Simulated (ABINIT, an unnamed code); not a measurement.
# MgH2O2 (C2): G0W0 with ABINIT, start to end, part 2 of 3

Aim: the G0W0 gap of MgH2O2 (C2) on LDA, step by step.

ABINIT 10.8.3; LDA and many-body steps on it, plane waves. Known limits of the many-body steps: not at the basis limit; coarse k mesh.

So far. Step 2 (Ground state): The gap is direct, at Γ.

## 3. Bands along the symmetry lines

Level of this step: DFT, LDA, plane waves, norm-conserving pseudopotentials (ABINIT).

Levels along a band path, at the cheap level, show where the edges lie and whether the meshes to come will hold them.

Input file run.abi:

```
acell 3*1.0 Angstrom
rprim 
  2.757685000000 -1.585117000000 -0.000000000000
  2.757685000000 1.585117000000 0.000000000000
  -0.421957000000 0.000000000000 4.872083000000
ntypat 3
znucl 12 1 8
natom 5
typat 1 2 2 3 3
xred 
  0.969525000000 0.030475000000 0.000000000000
  0.192992000000 0.412424000000 0.592471000000
  0.587576000000 0.807008000000 0.407529000000
  0.283862000000 0.341340000000 0.784642000000
  0.658660000000 0.716138000000 0.215358000000
pp_dirpath "pseudos"
pseudos "Mg.upf, H.upf, O.upf"
ecut 38
iscf -2
irdden 1
kptopt 0
nkpt 76
kpt 
  0.00000000 0.00000000 0.00000000
  -0.04165228 0.04165228 0.00000000
  -0.08330457 0.08330457 0.00000000
  -0.12495685 0.12495685 0.00000000
  -0.16660914 0.16660914 0.00000000
  -0.20826143 0.20826143 0.00000000
  -0.24991371 0.24991371 0.00000000
  -0.29156599 0.29156599 0.00000000
  -0.33321828 0.33321828 0.00000000
  -0.66678172 -0.33321828 0.00000000
  -0.64593400 -0.35406599 0.00000000
  -0.62508629 -0.37491371 0.00000000
  -0.60423857 -0.39576143 0.00000000
  -0.58339086 -0.41660914 0.00000000
  -0.56254315 -0.43745685 0.00000000
  -0.54169543 -0.45830457 0.00000000
  -0.52084771 -0.47915229 0.00000000
  -0.50000000 -0.50000000 0.00000000
  -0.43750000 -0.43750000 0.00000000
  -0.37500000 -0.37500000 0.00000000
  -0.31250000 -0.31250000 0.00000000
  -0.25000000 -0.25000000 0.00000000
  -0.18750000 -0.18750000 0.00000000
  -0.12500000 -0.12500000 0.00000000
  -0.06250000 -0.06250000 0.00000000
  0.00000000 0.00000000 0.00000000
  -0.06250000 -0.06250000 0.06250000
  -0.12500000 -0.12500000 0.12500000
  -0.18750000 -0.18750000 0.18750000
  -0.25000000 -0.25000000 0.25000000
  -0.31250000 -0.31250000 0.31250000
  -0.37500000 -0.37500000 0.37500000
  -0.43750000 -0.43750000 0.43750000
  -0.50000000 -0.50000000 0.50000000
  -0.52185999 -0.47814001 0.50000000
  -0.54371997 -0.45628003 0.50000000
  -0.56557996 -0.43442004 0.50000000
  -0.58743995 -0.41256006 0.50000000
  -0.60929993 -0.39070007 0.50000000
  -0.63115992 -0.36884008 0.50000000
  -0.65301990 -0.34698010 0.50000000
  -0.67487989 -0.32512011 0.50000000
  -0.32512011 0.32512011 0.50000000
  -0.28448010 0.28448010 0.50000000
  -0.24384008 0.24384008 0.50000000
  -0.20320007 0.20320007 0.50000000
  -0.16256006 0.16256006 0.50000000
  -0.12192004 0.12192004 0.50000000
  -0.08128003 0.08128003 0.50000000
  -0.04064001 0.04064001 0.50000000
  0.00000000 0.00000000 0.50000000
  0.00000000 0.00000000 0.43750000
  0.00000000 0.00000000 0.37500000
  0.00000000 0.00000000 0.31250000
  0.00000000 0.00000000 0.25000000
  0.00000000 0.00000000 0.18750000
  0.00000000 0.00000000 0.12500000
  0.00000000 0.00000000 0.06250000
  0.00000000 0.00000000 0.00000000
  -0.50000000 0.00000000 0.50000000
  -0.43750000 0.00000000 0.43750000
  -0.37500000 0.00000000 0.37500000
  -0.31250000 0.00000000 0.31250000
  -0.25000000 0.00000000 0.25000000
  -0.18750000 0.00000000 0.18750000
  -0.12500000 0.00000000 0.12500000
  -0.06250000 0.00000000 0.06250000
  0.00000000 0.00000000 0.00000000
  -0.06250000 0.00000000 0.00000000
  -0.12500000 0.00000000 0.00000000
  -0.18750000 0.00000000 0.00000000
  -0.25000000 0.00000000 0.00000000
  -0.31250000 0.00000000 0.00000000
  -0.37500000 0.00000000 0.00000000
  -0.43750000 0.00000000 0.00000000
  -0.50000000 0.00000000 0.00000000
istwfk *1
nband 19
nbdbuf 2
tolwfr 1e-08
nstep 40
prtwf 0
prtvol 0
indata_prefix "in"
outdata_prefix "out"
tmpdata_prefix "tmp"
```

The run is started by

```sh
$ OMP_NUM_THREADS=1 mpirun -n 4 abinit run.abi > log
```

Numbers of over 12 decimals in the logs are rounded to 6 here.

The program printed:

```text
.Version 10.8.3 of ABINIT. v10.8.2 released Aug 2026.

 Symmetries : space group C2 (#  5); Bravais mC (1-face-center monocl.)
[... echo of the input left out ...]
== DATASET  1 ==================================================================
-   mpi_nproc: 4, omp_nthreads: 1 (-1 if OMP is not activated)

--- !DatasetInfo
iteration_state: {dtset: 1, }
dimensions: {natom: 5, nkpt: 76, mband: 19, nsppol: 1, nspinor: 1, nspden: 1, mpw: 3247, }
cutoff_energies: {ecut:  38.0, pawecutdg:  -1.0, }
electrons: {nelect:   2.40000000E+01, charge:   0.00000000E+00, occopt:   1.00000000E+00, tsmear:   1.00000000E-02, }

 Real(R)+Recip(G) space primitive vectors, cartesian coordinates (Bohr,Bohr^-1):
 R(1)=  5.2112694 -2.9954370  0.0000000  G(1)=  0.0959459 -0.1669206  0.0083096
 R(2)=  5.2112694  2.9954370  0.0000000  G(2)=  0.0959459  0.1669206  0.0083096
 R(3)= -0.7973832  0.0000000  9.2069025  G(3)=  0.0000000  0.0000000  0.1086142
 Unit cell volume ucvol=  2.8744003E+02 bohr^3
 Angles (23,13,12)=  9.42901162E+01  9.42901162E+01  5.97805679E+01 degrees

 getcut: wavevector=  0.0000  0.0000  0.0000  ngfft=  36  36  54
         ecut(hartree)=     38.000   => boxcut(ratio)=   2.10617

--- Pseudopotential description ------------------------------------------------
- Mg Generated using ONCVPSP code by D. R. Hamann
- 12.00000  10.00000  180309                  znucl, zion, pspdat
12 -1012 1 -1 1510                            pspcod,pspxc,lmax,lloc,mmax
     nproj     2     2     0
  pspatm : epsatm=    9.23542517
         --- l  ekb(1:nproj) -->
             0    2.239033   -0.828749
             1   -6.545315   -2.523783
 pspatm: atomic psp has been read  and splines computed

- H Generated using ONCVPSP code by D. R. Hamann
-  1.00000   1.00000  180309                  znucl, zion, pspdat
12 -1012 1 -1 1180                            pspcod,pspxc,lmax,lloc,mmax
     nproj     2     1     0
  pspatm : epsatm=    0.35439867
         --- l  ekb(1:nproj) -->
             0   -1.665338   -0.519510
             1   -0.275071
 pspatm: atomic psp has been read  and splines computed

- O Generated using ONCVPSP code by D. R. Hamann
-  8.00000   6.00000  201201                  znucl, zion, pspdat
12 -1012 2 -1 926                             pspcod,pspxc,lmax,lloc,mmax
     nproj     2     2     1
  pspatm : epsatm=    6.27558587
         --- l  ekb(1:nproj) -->
[...]
2   -1.033686
 pspatm: atomic psp has been read  and splines computed

--------------------------------------------------------------------------------

================================================================================
 prteigrs : about to open file out_EIG
 Non-SCF case, kpt    1 (  0.00000  0.00000  0.00000), residuals and eigenvalues=
  9.56E-10  6.37E-09  2.28E-09  9.89E-10  1.37E-09  3.41E-09  5.25E-09  7.23E-09
[...]
6.0633E-01
[...]
Non-SCF case, kpt   75 ( -0.43750  0.00000  0.00000), residuals and eigenvalues=
[...]
5.9815E-01
 Non-SCF case, kpt   76 ( -0.50000  0.00000  0.00000), residuals and eigenvalues=
[...]
-1.7902E-01 -1.5587E-01 -9.4530E-02 -6.5706E-02 -3.0796E-02  9.8219E-05
  3.1023E-01  3.4131E-01  3.8782E-01  4.6474E-01  4.8148E-01  5.4352E-01
  5.9647E-01

--- !ResultsGS
iteration_state: {dtset: 1, }
comment   : Summary of ground state results
lattice_vectors:
- [  5.2112694,  -2.9954370,  -0.0000000, ]
- [  5.2112694,   2.9954370,   0.0000000, ]
- [ -0.7973832,   0.0000000,   9.2069025, ]
lattice_lengths: [   6.01082,    6.01082,    9.24137, ]
lattice_angles: [ 94.290,  94.290,  59.781, ] # degrees, (23, 13, 12)
lattice_volume:   2.8744003E+02
convergence: {deltae:  0.000E+00, res2:  0.000E+00, residm:  9.942E-09, diffor:  0.000E+00, }
etotal    :  -9.36087301E+01
entropy   :   0.00000000E+00
fermie    :   1.02615148E-02
cartesian_stress_tensor: null
pressure_GPa: null
xred      :
- [  9.6953E-01,   3.0475E-02,   0.0000E+00, Mg]
- [  1.9299E-01,   4.1242E-01,   5.9247E-01,  H]
- [  5.8758E-01,   8.0701E-01,   4.0753E-01,  H]
- [  2.8386E-01,   3.4134E-01,   7.8464E-01,  O]
- [  6.5866E-01,   7.1614E-01,   2.1536E-01,  O]
cartesian_forces: null
force_length_stats: {min: null, max: null, mean: null, }

 Integrated electronic density in atomic spheres:
 ------------------------------------------------
 Atom  Sphere_radius  Integrated_density
[...]
================================================================================

 ----iterations are completed or convergence reached----

 Mean square residual over all n,k,spin=   42.191E-10; max=  99.422E-10
 reduced coordinates (array xred) for    5 atoms
[...]
cartesian coordinates (angstrom) at end:
    1      2.757685    -1.488504     0.000000
    2      1.419549     0.347825     2.886568
    3      3.673864     0.347825     1.985515
    4      1.393025     0.091109     3.822841
    5      3.700388     0.091109     1.049242
 length scales=  1.889726125908  1.889726125908  1.889726125908 bohr
              =  1.000000000000  1.000000000000  1.000000000000 angstroms
 prteigrs : about to open file out_EIG
 Eigenvalues (hartree) for nkpt=  76  k points:
 kpt#   1, nband= 19, wtk=  1.00000, kpt=  0.0000  0.0000  0.0000 (reduced coord)
[...]
kpt#   2, nband= 19, wtk=  1.00000, kpt= -0.0417  0.0417  0.0000 (reduced coord)
[...]
kpt#   3, nband= 19, wtk=  1.00000, kpt= -0.0833  0.0833  0.0000 (reduced coord)
[...]
kpt#  75, nband= 19, wtk=  1.00000, kpt= -0.4375  0.0000  0.0000 (reduced coord)
[...]
0.48576    0.54085    0.59815
 kpt#  76, nband= 19, wtk=  1.00000, kpt= -0.5000  0.0000  0.0000 (reduced coord)
  -2.60252   -1.40630   -1.40596   -1.40514   -0.60975   -0.60373   -0.17902   -0.15587
  -0.09453   -0.06571   -0.03080    0.00010    0.31023    0.34131    0.38782    0.46474
   0.48148    0.54352    0.59647

== END DATASET(S) ==============================================================
================================================================================

 -outvars: echo values of variables after computation  --------
            nband          19
             nkpt          76
          spgroup           5
 [... the other variables as echoed above ...]

 Calculation completed.
```

This step gave:

* gap: 3.968 eV
* k of the valence top: 0, 0, 0
* k of the conduction bottom: 0, 0, 0
* least direct gap: 3.968 eV

The gap is 3.968 eV, as in the run before at this level.

The electronic bands at the labelled points (eV, zero at the top of the highest filled band):

```csv
point,band 9,band 10,band 11,band 12,band 13,band 14,band 15,band 16
Γ,-0.54,-0.51,-0.04,0.00,3.97,8.43,11.63,14.63
C,-2.63,-1.84,-1.76,-1.00,9.10,9.16,9.92,12.45
jump to C2,-2.63,-1.84,-1.76,-1.00,9.10,9.16,9.92,12.45
Y2,-2.99,-1.78,-1.06,-0.25,7.54,8.94,10.00,12.33
Γ,-0.54,-0.51,-0.04,0.00,3.97,8.43,11.63,14.63
M2,-2.36,-1.96,-0.90,-0.49,8.20,8.65,11.48,12.27
D,-2.28,-1.62,-1.24,-1.15,8.98,9.08,10.15,12.19
jump to D2,-2.28,-1.62,-1.24,-1.15,8.98,9.08,10.15,12.19
A,-0.52,-0.52,-0.19,-0.01,5.57,7.91,11.08,13.15
Γ,-0.54,-0.51,-0.04,0.00,3.97,8.43,11.63,14.63
jump to L2,-1.98,-1.67,-0.94,-0.45,7.81,8.25,11.43,11.95
Γ,-0.54,-0.51,-0.04,0.00,3.97,8.43,11.63,14.63
V2,-2.85,-2.07,-1.12,-0.28,8.16,9.01,10.27,12.37
```

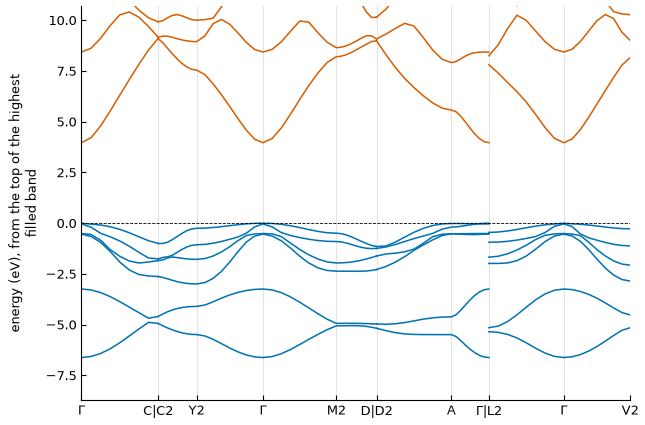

Electronic bands along the path; lines of filled and empty bands in two colours.

## 4. Empty states on the mesh, 4×4×2 mesh, 54 bands

The sums over transitions need many empty states on a uniform mesh; this step solves for them.

Input file run.abi:

```
acell 3*1.0 Angstrom
rprim 
  2.757685000000 -1.585117000000 -0.000000000000
  2.757685000000 1.585117000000 0.000000000000
  -0.421957000000 0.000000000000 4.872083000000
ntypat 3
znucl 12 1 8
natom 5
typat 1 2 2 3 3
xred 
  0.969525000000 0.030475000000 0.000000000000
  0.192992000000 0.412424000000 0.592471000000
  0.587576000000 0.807008000000 0.407529000000
  0.283862000000 0.341340000000 0.784642000000
  0.658660000000 0.716138000000 0.215358000000
pp_dirpath "pseudos"
pseudos "Mg.upf, H.upf, O.upf"
ecut 38
ngkpt 4 4 2
nshiftk 1
shiftk 0 0 0
kptopt 1
chksymbreak 0
iscf -2
irdden 1
istwfk *1
nband 54
nbdbuf 4
tolwfr 1e-09
nstep 60
prtvol 0
indata_prefix "in"
outdata_prefix "out"
tmpdata_prefix "tmp"
```

The program printed:

```text
.Version 10.8.3 of ABINIT. v10.8.2 released Aug 2026.

 Symmetries : space group C2 (#  5); Bravais mC (1-face-center monocl.)
[... echo of the input left out ...]
== DATASET  1 ==================================================================
-   mpi_nproc: 4, omp_nthreads: 1 (-1 if OMP is not activated)

--- !DatasetInfo
iteration_state: {dtset: 1, }
dimensions: {natom: 5, nkpt: 14, mband: 54, nsppol: 1, nspinor: 1, nspden: 1, mpw: 3246, }
cutoff_energies: {ecut:  38.0, pawecutdg:  -1.0, }
electrons: {nelect:   2.40000000E+01, charge:   0.00000000E+00, occopt:   1.00000000E+00, tsmear:   1.00000000E-02, }

 Real(R)+Recip(G) space primitive vectors, cartesian coordinates (Bohr,Bohr^-1):
 R(1)=  5.2112694 -2.9954370  0.0000000  G(1)=  0.0959459 -0.1669206  0.0083096
 R(2)=  5.2112694  2.9954370  0.0000000  G(2)=  0.0959459  0.1669206  0.0083096
 R(3)= -0.7973832  0.0000000  9.2069025  G(3)=  0.0000000  0.0000000  0.1086142
 Unit cell volume ucvol=  2.8744003E+02 bohr^3
 Angles (23,13,12)=  9.42901162E+01  9.42901162E+01  5.97805679E+01 degrees

 getcut: wavevector=  0.0000  0.0000  0.0000  ngfft=  36  36  54
         ecut(hartree)=     38.000   => boxcut(ratio)=   2.10617

--- Pseudopotential description ------------------------------------------------
- Mg Generated using ONCVPSP code by D. R. Hamann
- 12.00000  10.00000  180309                  znucl, zion, pspdat
12 -1012 1 -1 1510                            pspcod,pspxc,lmax,lloc,mmax
     nproj     2     2     0
  pspatm : epsatm=    9.23542517
         --- l  ekb(1:nproj) -->
             0    2.239033   -0.828749
             1   -6.545315   -2.523783
 pspatm: atomic psp has been read  and splines computed

- H Generated using ONCVPSP code by D. R. Hamann
-  1.00000   1.00000  180309                  znucl, zion, pspdat
12 -1012 1 -1 1180                            pspcod,pspxc,lmax,lloc,mmax
     nproj     2     1     0
  pspatm : epsatm=    0.35439867
         --- l  ekb(1:nproj) -->
             0   -1.665338   -0.519510
             1   -0.275071
 pspatm: atomic psp has been read  and splines computed

- O Generated using ONCVPSP code by D. R. Hamann
-  8.00000   6.00000  201201                  znucl, zion, pspdat
12 -1012 2 -1 926                             pspcod,pspxc,lmax,lloc,mmax
     nproj     2     2     1
  pspatm : epsatm=    6.27558587
         --- l  ekb(1:nproj) -->
[...]
2   -1.033686
 pspatm: atomic psp has been read  and splines computed

--------------------------------------------------------------------------------

================================================================================
 prteigrs : about to open file out_EIG
 Non-SCF case, kpt    1 (  0.00000  0.00000  0.00000), residuals and eigenvalues=
  2.65E-10  3.62E-10  2.65E-10  4.85E-11  5.64E-10  4.64E-10  7.20E-10  3.41E-10
  4.68E-10  4.36E-10  2.58E-10  5.59E-10  1.99E-10  2.06E-10  3.19E-10  4.23E-11
  2.65E-10  1.63E-10  5.68E-11  1.10E-10  8.28E-11  1.11E-10  2.00E-10  1.38E-10
[...]
7.80E-10  6.54E-10  5.40E-10  3.22E-09  5.74E-07  2.34E-05
 -2.6026E+00 -1.4062E+00 -1.4050E+00 -1.4048E+00 -6.4061E-01 -5.9938E-01
 -2.3301E-01 -1.0892E-01 -9.4489E-03 -8.4307E-03  8.9706E-03  1.0261E-02
[...]
1.9101E+00  1.9267E+00  1.9339E+00  1.9616E+00  2.0244E+00  2.0645E+00
 prteigrs : prtvol=0 or 1, do not print more k-points.

--- !ResultsGS
iteration_state: {dtset: 1, }
comment   : Summary of ground state results
lattice_vectors:
- [  5.2112694,  -2.9954370,  -0.0000000, ]
- [  5.2112694,   2.9954370,   0.0000000, ]
- [ -0.7973832,   0.0000000,   9.2069025, ]
lattice_lengths: [   6.01082,    6.01082,    9.24137, ]
lattice_angles: [ 94.290,  94.290,  59.781, ] # degrees, (23, 13, 12)
lattice_volume:   2.8744003E+02
convergence: {deltae:  0.000E+00, res2:  0.000E+00, residm:  9.951E-10, diffor:  0.000E+00, }
etotal    :  -9.36087301E+01
entropy   :   0.00000000E+00
fermie    :   1.02615148E-02
cartesian_stress_tensor: null
pressure_GPa: null
xred      :
- [  9.6953E-01,   3.0475E-02,   0.0000E+00, Mg]
- [  1.9299E-01,   4.1242E-01,   5.9247E-01,  H]
- [  5.8758E-01,   8.0701E-01,   4.0753E-01,  H]
- [  2.8386E-01,   3.4134E-01,   7.8464E-01,  O]
- [  6.5866E-01,   7.1614E-01,   2.1536E-01,  O]
cartesian_forces: null
force_length_stats: {min: null, max: null, mean: null, }

 Integrated electronic density in atomic spheres:
 ------------------------------------------------
 Atom  Sphere_radius  Integrated_density
[...]
================================================================================

 ----iterations are completed or convergence reached----

 Mean square residual over all n,k,spin=   39.739E-11; max=  99.515E-11
 reduced coordinates (array xred) for    5 atoms
[...]
0.283862000000      0.341340000000      0.784642000000
       0.658660000000      0.716138000000      0.215358000000

 cartesian coordinates (angstrom) at end:
    1      2.757685    -1.488504     0.000000
    2      1.419549     0.347825     2.886568
    3      3.673864     0.347825     1.985515
    4      1.393025     0.091109     3.822841
    5      3.700388     0.091109     1.049242
 length scales=  1.889726125908  1.889726125908  1.889726125908 bohr
              =  1.000000000000  1.000000000000  1.000000000000 angstroms
 prteigrs : about to open file out_EIG
 Eigenvalues (hartree) for nkpt=  14  k points:
 kpt#   1, nband= 54, wtk=  0.03125, kpt=  0.0000  0.0000  0.0000 (reduced coord)
[...]
1.19519    1.32762    1.32861    1.33941    1.37439    1.43414    1.44462    1.54537
   1.55757    1.60532    1.63490    1.73204    1.76793    1.79267    1.81493    1.84489
   1.91012    1.92670    1.93390    1.96159    2.02436    2.06446
 prteigrs : prtvol=0 or 1, do not print more k-points.

== END DATASET(S) ==============================================================
================================================================================

 -outvars: echo values of variables after computation  --------
            nband          54
             nkpt          14
          spgroup           5
 [... the other variables as echoed above ...]

 Calculation completed.
```

This step gave:

| Quantity | Value |
| --- | --- |
| gap | 3.968 eV |
| k of the valence top | 0, 0, 0 |
| k of the conduction bottom | 0, 0, 0 |
| least direct gap | 3.968 eV |
| k points computed | 14 |
| lowest point of the top converged band, above the valence top | 47.96 eV |

On this mesh the gap is 3.968 eV.

(Continued in part 3 of 3.)

[Paths, hosts, dates, memory and timing lines, banners, echoed tables and standing remarks are left out of the program output.]

[Logs are printed without paths, hosts, clocks, repeated set-up lines and the standing remarks that a program may print on its own settings, such as how far it seeks lower states.]

[Runs of the session that timed out or met a known fault of the program may be left out.]

[Hosts, paths, dates, database ids (printed as entryN), source tags and the programs' standing remarks are cut or masked in the printed files.]

[G0W0 gaps are taken among the corrected bands and points alone; a level outside them can change the order at an edge.]

[Where the unnamed code stands beside ABINIT at settings called matched, ABINIT's density can come from a denser mesh and the files from another edition; pairs whose starting gaps differed by over 0.03 eV were left out, so agreement reads better than it is.]
